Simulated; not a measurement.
# Run report: GdTiGe, geometry relaxation (part 1 of 3)

System: GdTiGe (P4/nmm, 6 atoms in the cell).
Method: DFT PBE, spin-orbit coupling, plane waves, PAW.

The structure derives from an entry of the Crystallography Open Database. Figures and captions count atoms from 1; the log counts them from 0 in places.

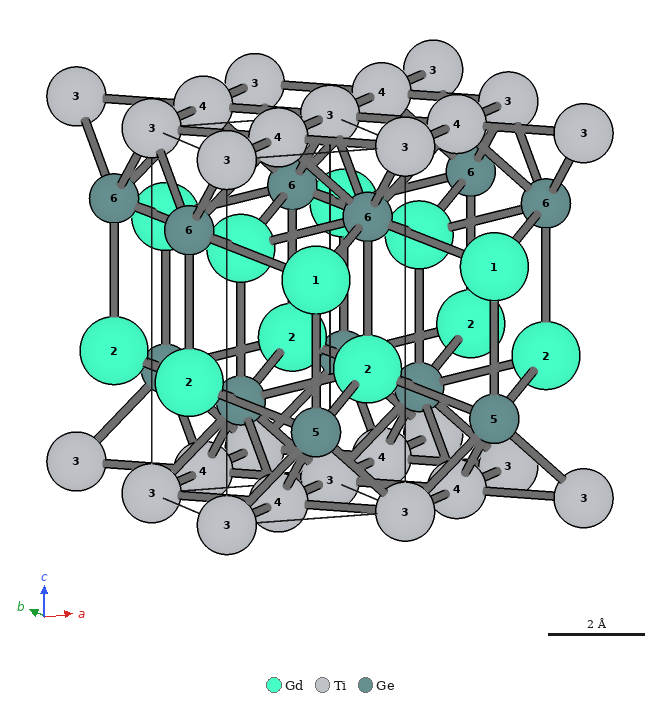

**Figure 1.** The starting structure (ball-and-stick view of the cell of the calculation, repeated 2 × 2 × 1, seen slightly off an axis; atoms are numbered from 1 in the order of the input).

## Input
```yaml
crystal:
  lattice:
    - [4.0701640633, 0.0, 0.0]
    - [0.0, 4.0701640633, 0.0]
    - [0.0, 0.0, 7.801184219]
  atoms:
    - { symbol: Gd, position: [0.5, 0.0, 0.6527429939], spin: 7.0, spin_axis: [0.0, 0.0, 1.0] }
    - { symbol: Gd, position: [0.0, 0.5, 0.3472570061], spin: 7.0, spin_axis: [0.0, 0.0, 1.0] }
    - { symbol: Ti, position: [0.0, 0.0, 0.0] }
    - { symbol: Ti, position: [0.5, 0.5, 0.0] }
    - { symbol: Ge, position: [0.5, 0.0, 0.2358748654] }
    - { symbol: Ge, position: [0.0, 0.5, 0.7641251346] }
basis:
  ecutwfc: 420
  ecutrho_ratio: 4
kpoints:
  mp_grid: { grid: [8, 8, 4] }
hamiltonian:
  xc: pbe
scf:
  occupations: { method: gaussian, width: 0.05 }
output:
  forces: true
  stress: true
  eigenvalues: true
  populations: true
magnetization:
  noncollinear: true
  spin_orbit: true
relax:
  f_tol: 0.02
  max_steps: 40
  cell: { stress_tol: 0.2, fix: [volume] }
```

Hardware: 4 threads of Arm Neoverse V2, 24 GiB of memory available, shared host.

Launched with:
```bash
dft run input.yaml --threads 4 --pin off --max-ram 8192MiB --backend cpu --events-out ev --progress --plain --runs-dir out
```

## Log
```
Gd: projections on atomic orbitals take those of the free atom [Kr 4d10] 4f7 5s2 5p6 5d1 6s2, of charge +0.00 (hamiltonian.pseudopotentials.projection_atoms); the dataset's partial waves leave at most 3.2e-4 of an orbital's norm unspanned inside its sphere
band count auto-derived: 112, from the close of a first SCF at 106 (N_el = 88.0; filled up to band 88; 106 by the electrons, moments and atoms)
Engine: dft, aarch64-unknown-linux-gnu
Pseudopotentials: kind: paw_fr
Pseudopotential: Gd, paw_fr, valence charge 18, recommended cutoff 420 eV (normal), Gd.paw#standard-fr
Pseudopotential: Ti, paw_fr, valence charge 12, recommended cutoff 420 eV (normal), Ti.paw#standard-fr
Pseudopotential: Ge, paw_fr, valence charge 14, recommended cutoff 420 eV (normal), Ge.paw#standard-fr
Functional definition: PBE
  parameter kappa = 0.804
  parameter beta = 0.06672455060314922
  exchange = pbe_x(kappa = kappa, mu = beta*pi^2/3)
  correlation = pbe_c(beta = beta)
Crystal: 6 atoms, lattice volume = 129.236 Å³
Basis set: ecut = 420 eV, 2515 PW (Γ), exchange–correlation on 60×60×108 points (8 copies of the dense FFT grid, shifted against one another)
Bands: 106, of which v1, the nominal top of the filled ones, is band 88 counted from 1 (87 counted from 0)
Symmetry: 8 space group operations + 8 with time reversal
Magnetic group: BNS 129.417 (UNI 1077), of the structure as read, at distance tolerance 5.1e-5 Å
k-points: 45 of 256 (time reversal used)
Projection manifold: j_resolved (fully-relativistic pseudo-atomic orbitals)
Non-local potential: Gd, projectors of the file, l = 0: 3, l = 1: 4, l = 2: 4, l = 3: 6
Non-local potential: Ti, projectors of the file, l = 0: 3, l = 1: 4, l = 2: 6, l = 3: 2
Non-local potential: Ge, projectors of the file, l = 0: 2, l = 1: 4, l = 2: 6, l = 3: 2
PAW form: soft (Blöchl's): semilocal exchange-correlation on the pseudo side does not see the compensation charge
PAW one-centre angular grid: Gd, 590 points (default); XC on 64 Gauss nodes
PAW one-centre angular grid: Ti, 590 points (default); XC on 96 Gauss nodes
PAW one-centre angular grid: Ge, 590 points (default); XC on 64 Gauss nodes
Initial density: superposition of atomic densities (chi_scale 0.1, normalization cell, long waves kept (reshape's long-wave potential 0.15 eV rms))
Starting moments: Σ|m| = 14 μB on 2 of 6 sites
Initial wavefunctions: pseudopotential atomic-orbital guess
Functional: x = pbe(κ = 0.804, μ = 0.2195149727645171), c = pbe(β = 0.06672455060314922)
SCF iter   1: F=—  HF=-32276.181099 eV  |F-HF|=—  |Δ(HF+E_count)|=         —  Δρ=2.18e-1  dr2=1.22e2  dr2_m=9.99e0  ethr=3.10e-3  |M|=1.21e1 ∫|m|=1.21e1 μB  |m|>n=0.0e0 m-floor=0.0e0 τ_xc=0.0e0 mc-row=0.0e0  β_m=0.30  ⟨swp⟩=5.8  Hψ=24084  notcnv=0
preconditioner: auto → Kerker (q_TF=auto, 2.559 Å⁻¹)  [metal: Δε(μ)=0.005 eV  Ē_g=11.407 eV  σ=0.050 eV  W_gap=0.05  n_scr=38 (ndim 8)  ℏωp=26.9 eV  f_vac=0.000  D(μ)=27.11/eV (n_scr^D=506)]
spin=Noncollinear: Kerker preconditioning applied to the charge; magnetization (m_x, m_y, m_z) channels mix plain (no charge-response kernel on spin).
SCF iter   2: F=—  HF=-32298.801922 eV  |F-HF|=—  |Δ(HF+E_count)|=    2.26e1  Δρ=7.69e-1  dr2=1.15e3  dr2_m=3.14e1  ethr=3.10e-3  |M|=3.86e0 ∫|m|=4.07e0 μB  |m|>n=0.0e0 m-floor=0.0e0 τ_xc=6.3e-3 mc-row=0.0e0  β_m=0.30  ⟨swp⟩=7.7  Hψ=14215  notcnv=0  defer=194
SCF iter   3: F=—  HF=-32274.215898 eV  |F-HF|=—  |Δ(HF+E_count)|=    2.46e1  Δρ=3.35e-1  dr2=1.06e1  dr2_m=3.32e1  ethr=3.10e-3  |M|=1.36e1 ∫|m|=1.38e1 μB  |m|>n=0.0e0 m-floor=0.0e0 τ_xc=4.5e-3 mc-row=0.0e0  β_m=1.00  ⟨swp⟩=4.5  Hψ=12992  notcnv=0  defer=132
SCF iter   4: F=—  HF=-32270.705314 eV  |F-HF|=—  |Δ(HF+E_count)|=    3.51e0  Δρ=6.09e-2  dr2=2.78e0  dr2_m=1.10e0  ethr=3.10e-3  |M|=1.33e1 ∫|m|=1.36e1 μB  |m|>n=0.0e0 m-floor=0.0e0 τ_xc=6.7e-3 mc-row=0.0e0  β_m=1.00  ⟨swp⟩=3.4  Hψ=10532  notcnv=0  defer=55
SCF iter   5: F=—  HF=-32274.087156 eV  |F-HF|=—  |Δ(HF+E_count)|=    3.38e0  Δρ=9.04e-2  dr2=4.30e0  dr2_m=2.42e0  ethr=3.10e-3  |M|=1.42e1 ∫|m|=1.47e1 μB  |m|>n=0.0e0 m-floor=0.0e0 τ_xc=4.6e-3 mc-row=0.0e0  β_m=1.00  ⟨swp⟩=5.2  Hψ=11671  notcnv=0  defer=162
SCF iter   6: F=—  HF=-32274.853392 eV  |F-HF|=—  |Δ(HF+E_count)|=   7.66e-1  Δρ=3.65e-2  dr2=1.51e0  dr2_m=1.80e-2  ethr=3.10e-3  |M|=1.45e1 ∫|m|=1.53e1 μB  |m|>n=0.0e0 m-floor=0.0e0 τ_xc=4.6e-3 mc-row=0.0e0  β_m=1.00  ⟨swp⟩=5.0  Hψ=13109  notcnv=0  defer=364
SCF iter   7: F=—  HF=-32276.619727 eV  |F-HF|=—  |Δ(HF+E_count)|=    1.77e0  Δρ=2.69e-2  dr2=1.35e0  dr2_m=8.34e-3  ethr=1.71e-3  |M|=1.43e1 ∫|m|=1.54e1 μB  |m|>n=0.0e0 m-floor=0.0e0 τ_xc=5.1e-3 mc-row=0.0e0  β_m=0.30  ⟨swp⟩=3.5  Hψ=8996  notcnv=0  defer=474
Mixer restart at iter 7: flushing history
spin-set hold released at iteration 7 (site moments contracting): the magnetisation degrees of freedom join the quasi-Newton model from the next iteration; the mixer history was flushed
SCF iter   8: F=—  HF=-32277.492023 eV  |F-HF|=—  |Δ(HF+E_count)|=   8.72e-1  Δρ=1.11e-2  dr2=1.76e-1  dr2_m=9.35e-3  ethr=1.54e-3  |M|=1.43e1 ∫|m|=1.55e1 μB  |m|>n=0.0e0 m-floor=0.0e0 τ_xc=5.3e-3 mc-row=0.0e0  β_m=0.65  ⟨swp⟩=4.5  Hψ=10694  notcnv=0  defer=415
SCF iter   9: F=—  HF=-32278.971269 eV  |F-HF|=—  |Δ(HF+E_count)|=    1.48e0  Δρ=3.30e-2  dr2=3.26e0  dr2_m=8.87e-3  ethr=2.00e-4  |M|=1.40e1 ∫|m|=1.57e1 μB  |m|>n=0.0e0 m-floor=0.0e0 τ_xc=6.7e-3 mc-row=0.0e0  β_m=0.52  ⟨swp⟩=5.9  Hψ=14291  notcnv=0  defer=482
SCF iter  10: F=—  HF=-32278.506140 eV  |F-HF|=—  |Δ(HF+E_count)|=   4.65e-1  Δρ=6.41e-3  dr2=3.02e-2  dr2_m=1.22e-2  ethr=2.00e-4  |M|=1.40e1 ∫|m|=1.59e1 μB  |m|>n=0.0e0 m-floor=0.0e0 τ_xc=6.6e-3 mc-row=0.0e0  β_m=0.49  ⟨swp⟩=7.2  Hψ=13680  notcnv=0  defer=466
SCF iter  11: F=—  HF=-32278.504853 eV  |F-HF|=—  |Δ(HF+E_count)|=   1.29e-3  Δρ=6.07e-3  dr2=3.52e-3  dr2_m=1.09e-2  ethr=3.43e-5  |M|=1.39e1 ∫|m|=1.60e1 μB  |m|>n=0.0e0 m-floor=0.0e0 τ_xc=7.0e-3 mc-row=0.0e0  β_m=0.75  ⟨swp⟩=4.9  Hψ=8140  notcnv=0  defer=470
SCF iter  12: F=—  HF=-32278.523419 eV  |F-HF|=—  |Δ(HF+E_count)|=   1.86e-2  Δρ=1.97e-3  dr2=1.22e-2  dr2_m=6.11e-4  ethr=4.00e-6  |M|=1.37e1 ∫|m|=1.62e1 μB  |m|>n=0.0e0 m-floor=0.0e0 τ_xc=9.1e-3 mc-row=0.0e0  β_m=0.85  ⟨swp⟩=6.1  Hψ=11013  notcnv=0  defer=479
SCF iter  13: F=—  HF=-32278.523125 eV  |F-HF|=—  |Δ(HF+E_count)|=   2.94e-4  Δρ=9.15e-4  dr2=4.00e-3  dr2_m=1.30e-4  ethr=4.00e-6  |M|=1.37e1 ∫|m|=1.62e1 μB  |m|>n=0.0e0 m-floor=0.0e0 τ_xc=9.3e-3 mc-row=0.0e0  β_m=0.83  ⟨swp⟩=2.8  Hψ=8744  notcnv=0  defer=444
SCF iter  14: F=—  HF=-32278.523100 eV  |F-HF|=—  |Δ(HF+E_count)|=   2.47e-5  Δρ=3.57e-4  dr2=4.88e-4  dr2_m=3.74e-5  ethr=4.00e-6  |M|=1.37e1 ∫|m|=1.63e1 μB  |m|>n=0.0e0 m-floor=0.0e0 τ_xc=9.4e-3 mc-row=0.0e0  β_m=0.76  ⟨swp⟩=3.7  Hψ=6988  notcnv=0  defer=445
SCF iter  15: F=—  HF=-32278.523067 eV  |F-HF|=—  |Δ(HF+E_count)|=   3.32e-5  Δρ=2.09e-4  dr2=1.27e-4  dr2_m=1.23e-5  ethr=5.54e-7  |M|=1.37e1 ∫|m|=1.63e1 μB  |m|>n=0.0e0 m-floor=0.0e0 τ_xc=9.5e-3 mc-row=0.0e0  β_m=0.86  ⟨swp⟩=2.3  Hψ=7675  notcnv=0  defer=440
SCF iter  16: F=—  HF=-32278.523063 eV  |F-HF|=—  |Δ(HF+E_count)|=   4.18e-6  Δρ=9.74e-5  dr2=6.63e-6  dr2_m=2.81e-6  ethr=1.44e-7  |M|=1.37e1 ∫|m|=1.63e1 μB  |m|>n=0.0e0 m-floor=0.0e0 τ_xc=9.5e-3 mc-row=0.0e0  β_m=0.80  ⟨swp⟩=2.2  Hψ=8280  notcnv=0  defer=429
SCF iter  17: F=—  HF=-32278.523246 eV  |F-HF|=—  |Δ(HF+E_count)|=   1.83e-4  Δρ=2.58e-5  dr2=3.14e-6  dr2_m=8.12e-8  ethr=7.54e-9  |M|=1.37e1 ∫|m|=1.63e1 μB  |m|>n=0.0e0 m-floor=0.0e0 τ_xc=9.4e-3 mc-row=0.0e0  β_m=0.88  ⟨swp⟩=2.1  Hψ=8706  notcnv=0  defer=432
SCF iter  18: F=—  HF=-32278.523246 eV  |F-HF|=—  |Δ(HF+E_count)|=   4.25e-8  Δρ=1.27e-5  dr2=5.40e-7  dr2_m=1.99e-8  ethr=3.57e-9  |M|=1.37e1 ∫|m|=1.63e1 μB  |m|>n=0.0e0 m-floor=0.0e0 τ_xc=9.4e-3 mc-row=0.0e0  β_m=0.94  ⟨swp⟩=2.6  Hψ=8084  notcnv=0  defer=432
SCF iter  19: F=-32278.523246 eV  HF=-32278.523246 eV  |F-HF|=2.37e-8  |Δ(HF+E_count)|=   4.57e-8  Δρ=3.79e-6  dr2=2.99e-8  dr2_m=6.33e-10  ethr=1.14e-10  |M|=1.37e1 ∫|m|=1.63e1 μB  |m|>n=0.0e0 m-floor=0.0e0 τ_xc=9.4e-3 mc-row=0.0e0  ⟨swp⟩=14.4  Hψ=33253  notcnv=0
SCF 1, on 106 bands, converged in 19 iterations: F = -32278.523246 eV; the run's SCF on all bands comes behind
  greatest PAW one-centre occupation: 0.999 electrons in one spin orbital (limit 2), on the Ti atom at site 2 (counted from 0), in its partial waves of l = 0
Bands: 112, of which v1, the nominal top of the filled ones, is band 88 counted from 1 (87 counted from 0)
Projection manifold: j_resolved (fully-relativistic pseudo-atomic orbitals)
Initial density: handed on by an earlier stage of this run
Starting moments: Σ|m| = 14 μB on 2 of 6 sites; this step starts from the density that it was given
iter 1 solved again at ethr=1.30e-7 eV; its pass at ethr=3.10e-3 eV (dr2=1.14e-4 eV) is discarded
SCF iter   1: F=—  HF=-32278.523061 eV  |F-HF|=—  |Δ(HF+E_count)|=         —  Δρ=3.74e-6  dr2=3.62e-8  dr2_m=6.65e-10  ethr=1.30e-7  |M|=1.37e1 ∫|m|=1.63e1 μB  |m|>n=0.0e0 m-floor=0.0e0 τ_xc=9.4e-3 mc-row=0.0e0  β_m=0.30  ⟨swp⟩=4.2  Hψ=41263  notcnv=0
eigensolver tolerance schedule: the retry pair's looser diagonalisation over-reported the residual by 3165.12 of it (diagonalisation noise at 0.15 of the residual, at the tolerance the schedule requests for it); recorded, not acted on — ethr = c·dr2/N_el stays at c = 1.0e-1
preconditioner: auto → Kerker (q_TF=auto, 2.559 Å⁻¹)  [metal: Δε(μ)=0.025 eV  Ē_g=13.470 eV  σ=0.050 eV  W_gap=0.27  n_scr=38 (ndim 8)  ℏωp=26.9 eV  f_vac=0.000  D(μ)=2.21/eV (n_scr^D=16)]
spin=Noncollinear: Kerker preconditioning applied to the charge; magnetization (m_x, m_y, m_z) channels mix plain (no charge-response kernel on spin).
SCF iter   2: F=—  HF=-32278.523246 eV  |F-HF|=—  |Δ(HF+E_count)|=   1.84e-4  Δρ=2.29e-6  dr2=8.81e-9  dr2_m=4.42e-10  ethr=4.11e-11  |M|=1.37e1 ∫|m|=1.63e1 μB  |m|>n=0.0e0 m-floor=0.0e0 τ_xc=9.4e-3 mc-row=0.0e0  β_m=0.35  ⟨swp⟩=10.4  Hψ=24670  notcnv=0
SCF iter   3: F=-32278.523246 eV  HF=-32278.523246 eV  |F-HF|=1.19e-9  |Δ(HF+E_count)|=   1.51e-9  Δρ=1.69e-6  dr2=5.07e-9  dr2_m=2.88e-10  ethr=1.00e-11  |M|=1.37e1 ∫|m|=1.63e1 μB  |m|>n=0.0e0 m-floor=0.0e0 τ_xc=9.4e-3 mc-row=0.0e0  ⟨swp⟩=1.8  Hψ=11318  notcnv=0
SCF 2 converged in 3 iterations: F = -32278.523246 eV  dr2 = 5.07e-9
  greatest PAW one-centre occupation: 0.999 electrons in one spin orbital (limit 2), on the Ti atom at site 3 (counted from 0), in its partial waves of l = 0
relax step   1: F+E_penalty+E_count = -32278.52324574 eV  Δ(F+E_penalty+E_count) = +0.000e0 eV  max|allowed force component| = 5.402e-2 eV/Å  Δτ_max = 0.0000 Å  P = -0.065 GPa  Ω = 129.236 Å³  fix = [volume]  reactions: volume -0.065 GPa  (22 SCF iters, dr2 threshold 1.00e-7 eV, accepted)
Projection manifold: j_resolved (fully-relativistic pseudo-atomic orbitals)
Initial wavefunctions: those handed on with the density
iter 1 solved again at ethr=2.06e-5 eV; its pass at ethr=3.10e-3 eV (dr2=1.81e-2 eV) is discarded
```

Cost: the PBE fixed-volume relaxation with spin-orbit coupling behind this (6 atoms in its input) took 7.1 min on 4 threads of Arm Neoverse V2. The machine was shared with other jobs. The program was a development build.
